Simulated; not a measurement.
# CaGe2Au2: substituted relatives, part 3 of 3

The structure type of CaGe2Au2 is kept and its elements are changed: Ca → Cu. Wanted are volume, gap and formation energy of each.

DFT r2SCAN, scalar-relativistic, plane waves, PAW. The steps go on from the part before.

### Step 5. The relaxation (CuGe2Au2)

input.yaml

```yaml
crystal:
  lattice:
    - [-2.2593924756, 2.2593924756, 4.7219034568]
    - [2.2593924756, -2.2593924756, 4.7219034568]
    - [2.2593924756, 2.2593924756, -4.7219034568]
  atoms:
    - { symbol: Cu, position: [0.0, 0.0, 0.0] }
    - { symbol: Ge, position: [0.3748717784, 0.3748717784, 0.0] }
    - { symbol: Ge, position: [0.6251282216, 0.6251282216, 0.0] }
    - { symbol: Au, position: [0.75, 0.25, 0.5] }
    - { symbol: Au, position: [0.25, 0.75, 0.5] }
basis:
  ecutwfc: 500
kpoints:
  mp_grid: { grid: [12, 12, 12] }
hamiltonian:
  xc: r2scan
scf:
  occupations: { method: gaussian, width: 0.1 }
output:
  forces: true
  stress: true
  eigenvalues: true
relax:
  adjacent_minimum: "off"
  f_tol: 0.01
  max_steps: 60
  cell: { stress_tol: 0.1 }
```

On the command line:

```
$ dft run input.yaml --threads 1 --pin off --max-ram 2560MiB --backend cpu --events-out ev --progress --plain --runs-dir out
```

The program printed:

```text
Warning: RAYON_NUM_THREADS=1 ignored (pool sized by the plan → 1); use --threads N
Engine: dft, aarch64-unknown-linux-gnu
Pseudopotentials: kind: paw
Pseudopotential: Cu, paw, valence charge 19, recommended cutoff 500 eV (meta_gga), Cu.paw
Pseudopotential: Ge, paw, valence charge 14, recommended cutoff 500 eV (meta_gga), Ge.paw
Pseudopotential: Au, paw, valence charge 19, recommended cutoff 500 eV (meta_gga), Au.paw
Functional definition: r2SCAN
  parameter k0 = 0.174
  parameter k1 = 0.065
  parameter a1 = 4.9479
  exchange = r2scan_x(k0 = k0, k1 = k1, a1 = a1)
  correlation = r2scan_c
Crystal: 5 atoms, lattice volume = 96.419 Å³
Basis set: ecut = 500 eV, 2485 PW (Γ), exchange–correlation on 180×180×180 points (64 copies of the dense FFT grid, shifted against one another)
Bands: 51, of which v1, the nominal top of the filled ones, is band 43 counted from 1 (42 counted from 0)
Symmetry: 16 space group operations
Space group: I4/mmm (ITA 139), of the structure as read, at distance tolerance 4.6e-5 Å
k-points: 163 of 1728
Non-local potential: Cu, projectors of the file, l = 0: 3, l = 1: 2, l = 2: 3, l = 3: 1
Non-local potential: Ge, projectors of the file, l = 0: 2, l = 1: 2, l = 2: 3, l = 3: 1
Non-local potential: Au, projectors of the file, l = 0: 3, l = 1: 2, l = 2: 2, l = 3: 1
PAW form: soft (Blöchl's): semilocal exchange-correlation on the pseudo side does not see the compensation charge
PAW frozen core: Cu, regenerated for the run's functional (the file was generated under x = pbe(κ = 0.804, μ = 0.2195149727645171), c = pbe(β = 0.06672455060314922))
PAW frozen core: Ge, regenerated for the run's functional (the file was generated under x = pbe(κ = 0.804, μ = 0.2195149727645171), c = pbe(β = 0.06672455060314922))
PAW frozen core: Au, regenerated for the run's functional (the file was generated under x = pbe(κ = 0.804, μ = 0.2195149727645171), c = pbe(β = 0.06672455060314922))
PAW one-centre angular grid: Cu, 590 points (default); XC on 160 Gauss nodes
PAW one-centre angular grid: Ge, 590 points (default); XC on 160 Gauss nodes
PAW one-centre angular grid: Au, 590 points (default); XC on 160 Gauss nodes
Initial density: superposition of atomic densities (neutral atoms: chi_scale 0, normalization atom), corrected by the library's trained network
Initial wavefunctions: pseudopotential atomic-orbital guess
Functional: x = r2scan, c = r2scan; τ floored in thin density (d = 2e-4 eV/Å³)
SCF iter   1: F=—  HF=-41561.958242 eV  |F-HF|=—  |Δ(HF+E_count)|=         —  Δρ=2.13e-2  dr2=2.94e-1  dr2_τ=2.47e-2  ethr=1.77e-3  ⟨swp⟩=6.1  Hψ=28100  notcnv=0  defer=21
preconditioner: auto → Kerker (q_TF=auto, 2.672 Å⁻¹)  [metal: Δε(μ)=0.020 eV  Ē_g=16.051 eV  σ=0.100 eV  W_gap=0.11  n_scr=32 (ndim 8)  ℏωp=29.5 eV  f_vac=0.005  D(μ)=1.69/eV (n_scr^D=10)]
SCF iter   2: F=—  HF=-41561.948409 eV  |F-HF|=—  |Δ(HF+E_count)|=   9.83e-3  Δρ=1.04e-2  dr2=6.59e-2  dr2_τ=3.27e-3  ethr=3.46e-4  ⟨swp⟩=2.0  Hψ=17459  notcnv=0  defer=471
SCF iter   3: F=—  HF=-41561.929334 eV  |F-HF|=—  |Δ(HF+E_count)|=   1.91e-2  Δρ=6.19e-3  dr2=2.78e-2  dr2_τ=7.19e-4  ethr=7.76e-5  ⟨swp⟩=2.0  Hψ=15629  notcnv=0  defer=471
SCF iter   4: F=—  HF=-41561.926032 eV  |F-HF|=—  |Δ(HF+E_count)|=   3.30e-3  Δρ=2.02e-3  dr2=3.73e-3  dr2_τ=7.65e-5  ethr=3.27e-5  ⟨swp⟩=2.0  Hψ=10278  notcnv=0  defer=471
SCF iter   5: F=—  HF=-41561.926025 eV  |F-HF|=—  |Δ(HF+E_count)|=   7.43e-6  Δρ=8.34e-4  dr2=8.09e-4  dr2_τ=7.90e-6  ethr=4.39e-6  ⟨swp⟩=3.0  Hψ=14353  notcnv=0  defer=471
SCF iter   6: F=—  HF=-41561.926243 eV  |F-HF|=—  |Δ(HF+E_count)|=   2.18e-4  Δρ=5.67e-4  dr2=3.31e-4  dr2_τ=1.00e-5  ethr=9.52e-7  ⟨swp⟩=2.0  Hψ=12713  notcnv=0  defer=471
SCF iter   7: F=—  HF=-41561.926184 eV  |F-HF|=—  |Δ(HF+E_count)|=   5.93e-5  Δρ=1.58e-4  dr2=2.03e-5  dr2_τ=6.36e-7  ethr=3.89e-7  ⟨swp⟩=2.0  Hψ=12811  notcnv=0  defer=471
SCF iter   8: F=—  HF=-41561.926282 eV  |F-HF|=—  |Δ(HF+E_count)|=   9.80e-5  Δρ=4.04e-5  dr2=3.14e-6  dr2_τ=5.97e-8  ethr=2.39e-8  ⟨swp⟩=2.0  Hψ=14766  notcnv=0  defer=471
SCF iter   9: F=—  HF=-41561.926282 eV  |F-HF|=—  |Δ(HF+E_count)|=   1.61e-7  Δρ=1.46e-5  dr2=2.97e-7  dr2_τ=3.80e-9  ethr=3.69e-9  ⟨swp⟩=2.0  Hψ=11181  notcnv=0  defer=471
SCF iter  10: F=-41561.926282 eV  HF=-41561.926282 eV  |F-HF|=1.83e-8  |Δ(HF+E_count)|=   3.67e-8  Δρ=5.26e-6  dr2=3.42e-8  dr2_τ=3.97e-9  ethr=1.18e-10  ⟨swp⟩=8.9  Hψ=32490  notcnv=0
SCF 1 converged in 10 iterations: F = -41561.926282 eV  dr2 = 3.42e-8
relax step   1: F+E_penalty+E_count = -41561.92628198 eV  Δ(F+E_penalty+E_count) = +0.000e0 eV  max|allowed force component| = 3.995e-2 eV/Å  Δτ_max = 0.0000 Å  P = +0.338 GPa  Ω = 96.419 Å³  (10 SCF iters, dr2 threshold 1.00e-7 eV, accepted)
Crystal: 5 atoms, lattice volume = 96.847 Å³
Basis set: ecut = 500 eV, 2493 PW (Γ), exchange–correlation on 180×180×180 points (64 copies of the dense FFT grid, shifted against one another)
Initial density: handed on by an earlier stage of this run
Initial wavefunctions: those handed on with the density
iter 1 solved again at ethr=9.15e-7 eV; its pass at ethr=3.10e-3 eV (dr2=7.77e-4 eV) is discarded
SCF iter   1: F=—  HF=-41561.923927 eV  |F-HF|=—  |Δ(HF+E_count)|=         —  Δρ=7.14e-4  dr2=9.12e-4  dr2_τ=2.67e-3  ethr=9.15e-7  ⟨swp⟩=2.0  Hψ=34562  notcnv=0
preconditioner: auto → Kerker (q_TF=auto, 2.670 Å⁻¹)  [metal: Δε(μ)=0.010 eV  Ē_g=15.882 eV  σ=0.100 eV  W_gap=0.06  n_scr=32 (ndim 8)  ℏωp=29.5 eV  f_vac=0.008  D(μ)=1.62/eV (n_scr^D=10)]
SCF iter   2: F=—  HF=-41561.927008 eV  |F-HF|=—  |Δ(HF+E_count)|=   3.08e-3  Δρ=3.08e-4  dr2=1.69e-4  dr2_τ=1.71e-5  ethr=9.15e-7  ⟨swp⟩=2.0  Hψ=14247  notcnv=0
SCF iter   3: F=—  HF=-41561.927071 eV  |F-HF|=—  |Δ(HF+E_count)|=   6.31e-5  Δρ=1.84e-4  dr2=5.73e-5  dr2_τ=1.35e-6  ethr=1.99e-7  ⟨swp⟩=1.4  Hψ=8481  notcnv=0
SCF iter   4: F=—  HF=-41561.927079 eV  |F-HF|=—  |Δ(HF+E_count)|=   8.32e-6  Δρ=3.20e-4  dr2=6.46e-5  dr2_τ=5.25e-7  ethr=6.74e-8  ⟨swp⟩=2.0  Hψ=15245  notcnv=0
SCF iter   5: F=—  HF=-41561.927063 eV  |F-HF|=—  |Δ(HF+E_count)|=   1.62e-5  Δρ=4.73e-5  dr2=2.87e-6  dr2_τ=5.20e-8  ethr=6.74e-8  ⟨swp⟩=2.0  Hψ=15223  notcnv=0
SCF iter   6: F=-41561.927063 eV  HF=-41561.927063 eV  |F-HF|=1.22e-7  |Δ(HF+E_count)|=   1.40e-7  Δρ=1.50e-5  dr2=4.33e-7  dr2_τ=1.27e-8  ethr=5.88e-10  ⟨swp⟩=3.1  Hψ=31219  notcnv=0
SCF 2 converged in 6 iterations: F = -41561.927063 eV  dr2 = 4.33e-7
relax step   2: F+E_penalty+E_count = -41561.92706291 eV  Δ(F+E_penalty+E_count) = -7.809e-4 eV  max|allowed force component| = 4.292e-2 eV/Å  Δτ_max = 0.0013 Å  P = -0.098 GPa  Ω = 96.847 Å³  energy of the carried Pulay correction = -1.891e-4 eV  (6 SCF iters, dr2 threshold 5.00e-7 eV, accepted)
Crystal: 5 atoms, lattice volume = 96.883 Å³
iter 1 solved again at ethr=5.02e-7 eV; its pass at ethr=3.10e-3 eV (dr2=4.27e-4 eV) is discarded
SCF iter   1: F=—  HF=-41561.924937 eV  |F-HF|=—  |Δ(HF+E_count)|=         —  Δρ=6.25e-4  dr2=2.59e-4  dr2_τ=2.60e-3  ethr=5.02e-7  ⟨swp⟩=3.0  Hψ=39037  notcnv=0
preconditioner: auto → Kerker (q_TF=auto, 2.669 Å⁻¹)  [metal: Δε(μ)=0.027 eV  Ē_g=15.880 eV  σ=0.100 eV  W_gap=0.15  n_scr=30 (ndim 8)  ℏωp=29.5 eV  f_vac=0.007  D(μ)=1.67/eV (n_scr^D=10)]
SCF iter   2: F=—  HF=-41561.927725 eV  |F-HF|=—  |Δ(HF+E_count)|=   2.79e-3  Δρ=3.72e-4  dr2=8.82e-5  dr2_τ=1.78e-6  ethr=3.05e-7  ⟨swp⟩=2.0  Hψ=15259  notcnv=0
SCF iter   3: F=—  HF=-41561.927818 eV  |F-HF|=—  |Δ(HF+E_count)|=   9.25e-5  Δρ=1.26e-4  dr2=2.12e-5  dr2_τ=7.26e-7  ethr=1.04e-7  ⟨swp⟩=2.0  Hψ=13281  notcnv=0
SCF iter   4: F=—  HF=-41561.927824 eV  |F-HF|=—  |Δ(HF+E_count)|=   6.24e-6  Δρ=2.04e-4  dr2=2.54e-5  dr2_τ=1.93e-7  ethr=2.50e-8  ⟨swp⟩=2.0  Hψ=15247  notcnv=0
SCF iter   5: F=—  HF=-41561.927818 eV  |F-HF|=—  |Δ(HF+E_count)|=   5.49e-6  Δρ=4.87e-5  dr2=2.53e-6  dr2_τ=3.10e-8  ethr=2.50e-8  ⟨swp⟩=2.0  Hψ=15221  notcnv=0
SCF iter   6: F=—  HF=-41561.927818 eV  |F-HF|=—  |Δ(HF+E_count)|=   5.77e-8  Δρ=1.24e-5  dr2=2.99e-7  dr2_τ=6.37e-9  ethr=2.98e-9  ⟨swp⟩=2.0  Hψ=11378  notcnv=0
SCF iter   7: F=-41561.927818 eV  HF=-41561.927818 eV  |F-HF|=1.16e-10  |Δ(HF+E_count)|=   2.43e-8  Δρ=6.51e-6  dr2=4.45e-8  dr2_τ=2.03e-9  ethr=1.35e-10  ⟨swp⟩=4.3  Hψ=26480  notcnv=0
SCF 3 converged in 7 iterations: F = -41561.927818 eV  dr2 = 4.45e-8
relax step   3: F+E_penalty+E_count = -41561.92781832 eV  Δ(F+E_penalty+E_count) = -7.554e-4 eV  max|allowed force component| = 4.274e-2 eV/Å  Δτ_max = 0.0058 Å  P = -0.110 GPa  Ω = 96.883 Å³  energy of the carried Pulay correction = -2.052e-4 eV  (7 SCF iters, dr2 threshold 1.15e-7 eV, accepted)
[... 15 lines left out ...]
relax step   4: F+E_penalty+E_count = -41561.93003848 eV  Δ(F+E_penalty+E_count) = -2.220e-3 eV  max|allowed force component| = 4.163e-2 eV/Å  Δτ_max = 0.0309 Å  P = -0.036 GPa  Ω = 96.876 Å³  energy of the carried Pulay correction = -2.021e-4 eV  (9 SCF iters, dr2 threshold 1.14e-7 eV, accepted)
[... 12 lines left out ...]
relax step   5: F+E_penalty+E_count = -41561.93016584 eV  Δ(F+E_penalty+E_count) = -1.274e-4 eV  max|allowed force component| = 1.119e-2 eV/Å  Δτ_max = 0.0057 Å  P = +0.003 GPa  Ω = 96.860 Å³  energy of the carried Pulay correction = -1.951e-4 eV  (7 SCF iters, dr2 threshold 1.08e-7 eV, accepted)
[... 11 lines left out ...]
relax step   6: F+E_penalty+E_count = -41561.93016977 eV  Δ(F+E_penalty+E_count) = -3.927e-6 eV  max|allowed force component| = 1.867e-4 eV/Å  Δτ_max = 0.0018 Å  P = +0.000 GPa  Ω = 96.872 Å³  energy of the carried Pulay correction = -2.004e-4 eV  (7 SCF iters, dr2 threshold 7.82e-9 eV, accepted)
Initial wavefunctions: pseudopotential atomic-orbital guess (no wavefunctions were taken with the density)
iter 1 solved again at ethr=1.00e-7 eV; its pass at ethr=3.10e-3 eV (dr2=8.53e-5 eV) is discarded
SCF iter   1: F=—  HF=-41561.923690 eV  |F-HF|=—  |Δ(HF+E_count)|=         —  Δρ=8.88e-4  dr2=1.47e-5  dr2_τ=5.14e-6  ethr=1.00e-7  ⟨swp⟩=3.0  Hψ=50191  notcnv=0
preconditioner: auto → Kerker (q_TF=auto, 2.669 Å⁻¹)  [metal: Δε(μ)=0.021 eV  Ē_g=15.887 eV  σ=0.100 eV  W_gap=0.12  n_scr=30 (ndim 8)  ℏωp=29.5 eV  f_vac=0.006  D(μ)=1.67/eV (n_scr^D=10)]
SCF iter   2: F=—  HF=-41561.928692 eV  |F-HF|=—  |Δ(HF+E_count)|=   5.00e-3  Δρ=4.51e-4  dr2=4.17e-6  dr2_τ=6.92e-5  ethr=1.72e-8  ⟨swp⟩=2.0  Hψ=11676  notcnv=0
SCF iter   3: F=—  HF=-41561.930616 eV  |F-HF|=—  |Δ(HF+E_count)|=   1.92e-3  Δρ=9.88e-5  dr2=4.87e-6  dr2_τ=5.92e-7  ethr=4.91e-9  ⟨swp⟩=2.0  Hψ=15266  notcnv=0
SCF iter   4: F=—  HF=-41561.930630 eV  |F-HF|=—  |Δ(HF+E_count)|=   1.37e-5  Δρ=1.37e-5  dr2=7.03e-8  dr2_τ=3.31e-8  ethr=4.91e-9  ⟨swp⟩=2.0  Hψ=15221  notcnv=0
SCF iter   5: F=—  HF=-41561.930631 eV  |F-HF|=—  |Δ(HF+E_count)|=   9.99e-7  Δρ=4.34e-6  dr2=2.35e-8  dr2_τ=1.77e-9  ethr=8.27e-11  ⟨swp⟩=2.0  Hψ=11662  notcnv=0
SCF iter   6: F=—  HF=-41561.930631 eV  |F-HF|=—  |Δ(HF+E_count)|=   3.51e-8  Δρ=2.21e-6  dr2=9.17e-9  dr2_τ=2.67e-10  ethr=2.76e-11  ⟨swp⟩=2.0  Hψ=11656  notcnv=0
SCF iter   7: F=—  HF=-41561.930631 eV  |F-HF|=—  |Δ(HF+E_count)|=   4.99e-9  Δρ=7.89e-7  dr2=1.50e-9  dr2_τ=2.50e-11  ethr=1.08e-11  ⟨swp⟩=2.3  Hψ=12113  notcnv=0
SCF iter   8: F=—  HF=-41561.930631 eV  |F-HF|=—  |Δ(HF+E_count)|=  8.73e-11  Δρ=7.53e-7  dr2=5.49e-10  dr2_τ=9.98e-12  ethr=1.77e-12  ⟨swp⟩=2.0  Hψ=13282  notcnv=0
SCF iter   9: F=-41561.930631 eV  HF=-41561.930631 eV  |F-HF|=0.00e0  |Δ(HF+E_count)|=  1.31e-10  Δρ=3.42e-7  dr2=1.31e-10  dr2_τ=2.14e-12  ethr=1.00e-12  ⟨swp⟩=2.3  Hψ=27593  notcnv=0
SCF 7 converged in 9 iterations: F = -41561.930631 eV  dr2 = 1.31e-10
relax step   7: F+E_penalty+E_count = -41561.93063112 eV  Δ(F+E_penalty+E_count) = -4.614e-4 eV  max|allowed force component| = 2.476e-4 eV/Å  Δτ_max = 0.0000 Å  P = +0.003 GPa  Ω = 96.872 Å³  stress off target by 1.53e-2 GPa  SCF on the basis re-selected at this cell (its energy is not comparable with the rows above)  (9 SCF iters)
basis re-selected at this cell: Δ(F+E_penalty+E_count) = -4.614e-4 eV, ΔP = +0.002 GPa vs the last step (what re-selecting the basis moved, of the pressure what is left beyond the Pulay correction that the steps carried, after the strain that the cell walked since its last selection, with what the two solves' SCF thresholds leave and, on support functions, any second-order correction that the steps lacked; it is no measure of the basis error at this ecutwfc). This SCF's stress stands 1.53e-2 GPa from its target on what of the cell is left free (relax.cell.stress_tol is 1.00e-1 GPa) and its largest allowed force component is 2.48e-4 eV/Å (relax.f_tol is 1.00e-2 eV/Å): within both
SCF converged after 9 iterations
Free energy (F): -41561.930631 eV
Harris-Foulkes:  -41561.930631 eV  (|F-HF|=0.00e0)
Internal energy: -41561.922269 eV  (E = F + TS)
E sigma→0 (E₀):  -41561.926450 eV
Entropy (-TS):   -0.008362 eV (-1.672 meV/atom)
Fermi energy:    13.237398 eV
--- Per-component energies (eV) ---
  E_band       = -1387.800805
  E_kinetic    = 1730.216866
  E_local      = -13745.655168  (includes V_loc(G=0)·N_el)
  E_nonlocal   = 1398.865471
  E_hartree    = 5978.279535
  E_xc         = -654.962206
  E_vxc        = -870.162701  (∫ρ·V_xc dr)
  E_paw        = -25220.757305  (= ΣΔE_a)
  E_vpaw       = -1916.436952  (= ΣTr[D̂ρ^β])
  E_aug_tail   = 0.001607  (compensation charges beyond the density's cutoff)
  E_vtau       = 58.812094  (kinetic-family band-sum trace: ∫τ·v_τ [+ j·A + Jᵃ·Aᵃ] dr)
  E_ewald      = -11045.085782
  E_core_change = -2.825287  (= ΣΔE_core)
  E_smearing   = -0.008362  (= −TS)
  E_closure    = -0.000000  (closes the sum)
  Σ components = -41561.930631   (vs F -41561.930631, Δ=0.00e0)
--- Forces (eV/Å), atoms counted from 1 ---
  atom   1  Cu     0.00000000     0.00000000     0.00000000
  atom   2  Ge     0.00000000     0.00000000    -0.00024760
  atom   3  Ge    -0.00000000    -0.00000000     0.00024760
  atom   4  Au     0.00000000    -0.00000000     0.00000000
  atom   5  Au    -0.00000000    -0.00000000    -0.00000000
  max |Σ_I F_I| component: 2.08e-17 eV/Å
--- Stress (GPa, compression-positive) ---
        0.011404      -0.000000       0.000000
       -0.000000       0.011404      -0.000000
        0.000000       0.000000      -0.015261
  P = ⅓ Tr σ = 0.0025 GPa (0.025 kbar)
--- Band table (eV; the first three rows and the last of 163) ---
  k-point 0: bands = ["-102.3415", "-95.4500", "-95.4488", "-58.2147", "-58.2144", "-58.2144", "-46.3448", "-46.3448", "-46.3180", "-46.3180", "-46.2073", "-46.2026", "-12.5521", "-12.4474", "-12.4474", "-12.4234", "-12.4108", "-12.3993", "-12.3757", "-12.3311", "-12.3311", "-12.2519", "0.8078", "3.7725", "6.4205", "6.7941", "6.8158", "6.8158", "8.0873", "8.0873", "8.4382", "8.6536", "9.2989", "9.5573", "9.9375", "10.6066", "10.6066", "11.0008", "11.1769", "11.2970", "12.5073", "12.5073", "13.6105", "14.0366", "14.2839", "14.2839", "15.9579", "17.0333", "18.5678", "18.5678", "20.8686"]
  k-point 1: bands = ["-102.3415", "-95.4500", "-95.4488", "-58.2147", "-58.2144", "-58.2144", "-46.3450", "-46.3429", "-46.3200", "-46.3178", "-46.2071", "-46.2028", "-12.5522", "-12.4481", "-12.4477", "-12.4232", "-12.4105", "-12.3990", "-12.3760", "-12.3315", "-12.3311", "-12.2519", "0.8934", "3.8165", "6.3937", "6.7482", "6.8690", "6.9241", "7.9365", "8.0772", "8.3707", "8.6294", "9.0449", "9.5627", "9.9707", "10.4917", "10.7833", "10.9934", "11.1639", "11.2666", "12.0325", "12.2165", "13.8859", "14.0220", "14.5132", "14.6852", "16.4053", "17.0959", "17.7094", "19.1112", "21.5121"]
  k-point 2: bands = ["-102.3415", "-95.4499", "-95.4489", "-58.2147", "-58.2144", "-58.2144", "-46.3456", "-46.3376", "-46.3254", "-46.3174", "-46.2066", "-46.2032", "-12.5525", "-12.4500", "-12.4486", "-12.4227", "-12.4096", "-12.3980", "-12.3766", "-12.3327", "-12.3313", "-12.2519", "1.1376", "3.9401", "6.2102", "6.9188", "7.0141", "7.0737", "7.6356", "7.8983", "8.2083", "8.4535", "8.6544", "9.5431", "9.8577", "10.3105", "10.9764", "11.1101", "11.2317", "11.3387", "11.6818", "11.7334", "13.3769", "13.6306", "14.4950", "16.4963", "17.1120", "17.4319", "17.5218", "20.3224", "21.3434"]
  k-point 162: bands = ["-102.3415", "-95.4500", "-95.4488", "-58.2147", "-58.2144", "-58.2144", "-46.3449", "-46.3449", "-46.3179", "-46.3179", "-46.2074", "-46.2025", "-12.5534", "-12.4508", "-12.4508", "-12.4265", "-12.4079", "-12.3910", "-12.3840", "-12.3275", "-12.3275", "-12.2507", "2.1105", "2.1287", "6.2749", "6.8197", "7.1098", "7.1098", "7.8980", "7.8980", "8.1062", "8.2884", "8.4431", "9.2982", "10.5268", "10.5268", "11.0285", "11.1436", "11.1766", "11.2394", "11.2394", "12.5998", "13.3155", "15.4262", "15.4749", "16.6979", "16.6979", "19.5744", "19.5744", "20.4948", "21.2398"]
--- Relaxed structure (6 steps of the walk, 6 accepted, 1 SCFs on fresh bases) ---
  F+E_penalty+E_count = -41561.93063112 eV   max|allowed force component| = 2.476e-4 eV/Å   (the final SCF, on the basis selected at the relaxed cell)
  cell:  # Å, volume = 96.8724 Å³
    - [-2.301370593007302, 2.301370593007302, 4.572637122957334]
    - [2.301370593007302, -2.301370593007302, 4.572637122957334]
    - [2.301370593007302, 2.301370593007302, -4.572637122957334]
  atoms:
    - { symbol: Cu, position: [-3.260479802297293e-19, -3.2604798022972925e-19, -1.0854915381199228e-35] }
    - { symbol: Ge, position: [0.3700522288547003, 0.3700522288547003, 2.9364015220477774e-35] }
    - { symbol: Ge, position: [0.6299477711452998, 0.6299477711452998, 2.251403108066905e-34] }
    - { symbol: Au, position: [0.75, 0.2500000000000001, 0.5] }
    - { symbol: Au, position: [0.2500000000000001, 0.75, 0.5] }
```

It took 12 min on 1 thread of Arm Neoverse V1, shared host; peak memory 1.3 GiB.

Relaxation path:

| step | energy from step 1 (eV/cell) | largest force component (eV/Å) | pressure (GPa) | volume (Å³) |
| --- | --- | --- | --- | --- |
| 1 | 0.0000 | 0.0400 | 0.34 | 96.42 |
| 2 | -0.0008 | 0.0429 | -0.10 | 96.85 |
| 3 | -0.0015 | 0.0427 | -0.11 | 96.88 |
| 4 | -0.0038 | 0.0416 | -0.04 | 96.88 |
| 5 | -0.0039 | 0.0112 | 0.00 | 96.86 |
| 6 | -0.0039 | 0.0002 | 0.00 | 96.87 |
| 7 | -0.0043 | 0.0002 | 0.00 | 96.87 |

Step 1 is the start. Step 7 repeats the geometry before it on a plane-wave basis chosen anew for that cell, so its energy need not be comparable with the rows above.

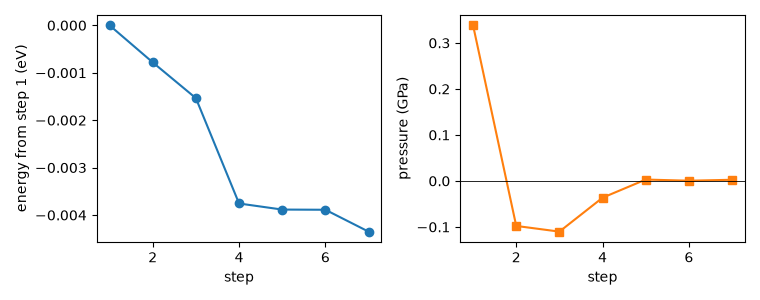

Energy and pressure along the relaxation.

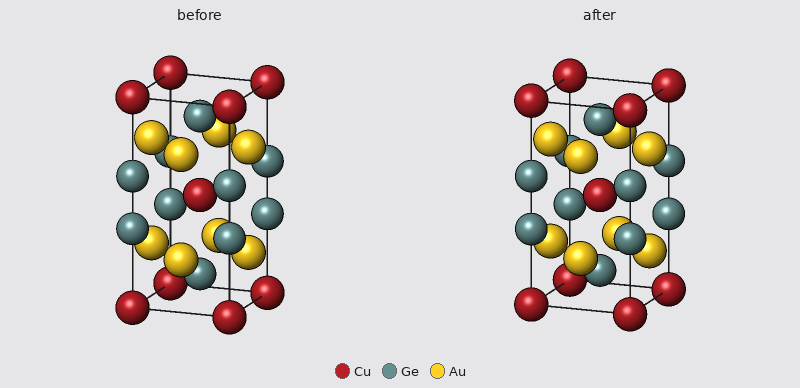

The structure before (left) and after (right) the relaxation, drawn at the same scale.

Lengths and angles in the start's conventional setting:

|  | before | after | change |
| --- | --- | --- | --- |
| a (Å) | 4.519 | 4.603 | +1.9 % |
| b (Å) | 4.519 | 4.603 | +1.9 % |
| c (Å) | 9.444 | 9.145 | -3.2 % |
| volume (Å³/atom) | 19.28 | 19.37 | +0.5 % |
| shortest distance (Å) | 2.363 | 2.377 | +0.6 % |
| space group (0.01 Å) | I4/mmm | I4/mmm | same |

Forces and stress were held to the start's 16 operations: a distortion of lower symmetry was not tested.

### Step 6. Comparison

Lengths are those of the vectors of the cell that was run:

```tsv
swap	formula	volume (Å³/atom)	a (Å)	b (Å)	c (Å)	gap (eV)	space group	ΔH_f (eV/atom)
none	CaGe2Au2	20.45	6.051	6.051	6.051	metal	I4/mmm (139)	-0.455
Ca → Cu	CuGe2Au2	19.37	5.613	5.613	5.613	metal	I4/mmm (139)	0.428
```

Lengths are those of the computed cell. Formation energies count from the elements' standard states in the same functional (gases as molecules), at zero temperature and without zero-point motion.

### Step 7. Outcome

The summary covers parts 1 to 3.

| quantity | value |
| --- | --- |
| Ca → Cu (CuGe2Au2) | 19.37 Å³/atom, gap none (metal), ΔH_f +0.43 eV/atom |

The volume per atom moves by -5.3 % with Ca → Cu. Both are metals at this level. CaGe2Au2 has the lowest formation energy in this structure (-0.46 eV/atom). CuGe2Au2 lies above the elements, so it would not form from them in this structure. A negative value alone does not show stability: other structures and competing compounds were not computed. The runs treat Au without spin-orbit coupling.
